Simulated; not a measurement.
# NH₃ (triplet): trial inputs and their diagnosis at distance H1–H2 along a hydrogen transfer = 0.879 Å

2 inputs are run for NH₃ (triplet) as typed; the log has to tell whether the result can be used and what must change.

Method: the settings change from run to run; program: unnamed code, Gaussian basis.

7 further runs of the same task are left out: 5 that didn't finish, 2 set aside as unsound or not needed.

## (1) The system

The geometry derives from fragments relaxed apart (PBE0/def2-TZVP) and kept rigid, so it is no stationary point. A hydrogen atom is moved between rigid fragments.

4 atoms, charge 0, spin multiplicity 3.

Atoms are counted from 1 here; the program's logs count them from 0.

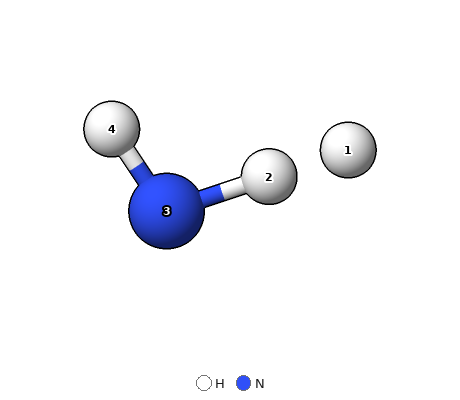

The structure; hydrogen white, nitrogen blue; atoms are numbered from 1 in the order of the file.

## (2) Try 1

Contents of in.yaml:

```yaml
crystal:
  periodic: [false, false, false]
  atoms:
    - {symbol: H, position_ang: [-1.848844, 0.059434, 0.000000]}
    - {symbol: H, position_ang: [-0.969844, 0.059434, 0.000000]}
    - {symbol: N, position_ang: [0.171156, 0.059434, 0.000000]}
    - {symbol: H, position_ang: [0.440238, -0.944792, 0.000000]}
basis:
  gaussian: {orbitals: 6-31G, point_charges: [{charge: 1.00, position_ang: [4.981, -0.369, 0.727]}]}
magnetization: {spin_polarized: false, initial_magnetization: 2}
correlation: {active_space: {window: {electrons: 4, orbitals: 4}, states: [{multiplicity: 3, irrep: Sigma, weights: [1]}]}}
scf: {lower_state_search: light}
```

The run is started by

```console
> dft run in.yaml --threads 1 --pin off --events-out ev --progress --plain --max-ram 2393MiB
```

Output:

```text
Functional definition: HF
  name "HF"
  cite "Fock, Z. Phys. 61, 126 (1930) doi:10.1007/BF01340294"
  parent pbe
  exchange = exact_x
  correlation = 0
336 factors; integrals over basis functions are off by at most 6.0e-8 eV
mean field evaluation 1: about -1523.1557 eV, gradient 1.2e1 eV
mean field evaluation 2: about -1523.1556 eV, gradient 1.2e1 eV
mean field evaluation 4: about -1523.6132 eV, gradient 2.1e0 eV
mean field evaluation 8: about -1523.6277 eV, gradient 4.0e-3 eV
mean field -1523.62766327 eV, -55.9922838732 hartree, gradient 2.8e-6 eV, S^2 2.000000; 0 other end points of the search recorded, 0 dependent functions left out
reference -1523.62766327 eV, -55.9922838732 hartree; 6, 4 occupied and 9, 11 virtual orbitals, 336 factors
Error: the irrep Sigma is not accepted for these orbitals, which take A, or 1 to 1
```

Wall time 0.09 s (1 thread of Arm Neoverse V1, shared host).

**Diagnosis.** The run stopped with an error. The symmetry label isn't in the molecule's group. Fix: name an irrep that the log lists.

## (3) Try 2

Contents of in.yaml:

```yaml
crystal:
  periodic: [false, false, false]
  atoms:
    - {symbol: H, position_ang: [-1.848844, 0.059434, 0.000000]}
    - {symbol: H, position_ang: [-0.969844, 0.059434, 0.000000]}
    - {symbol: N, position_ang: [0.171156, 0.059434, 0.000000]}
    - {symbol: H, position_ang: [0.440238, -0.944792, 0.000000]}
basis:
  gaussian: {orbitals: 6-31G}
correlation: {method: fic_mrcisd_q, electrons: outside_noble_gas, active_space: {window: {electrons: 4, orbitals: 4}}}
scf: {lower_state_search: off}
magnetization: {spin_polarized: true, initial_magnetization: 2}
```

The command is unchanged.

Output:

```text
Error: invalid value for `correlation.active_space`: it starts from restricted Hartree–Fock orbitals; set hamiltonian.xc: hf without magnetization.spin_polarized
```

Run time: 0.03 s. Hardware: 1 thread of Arm Neoverse V1, shared host.

What is wrong: The run was refused. An active space is asked on unrestricted orbitals. Fix: drop spin_polarized: true.

## (4) How the runs ended

```
try                level                ended                                              cause    time
  1    CASSCF(4,4)/6-31G  stopped by an error   the symmetry label isn't in the molecule's group  0.09 s
  2  MRCISD+Q(4,4)/6-31G              refused  an active space is asked on unrestricted orbitals  0.03 s
```

1 stopped by an error, 1 refused.
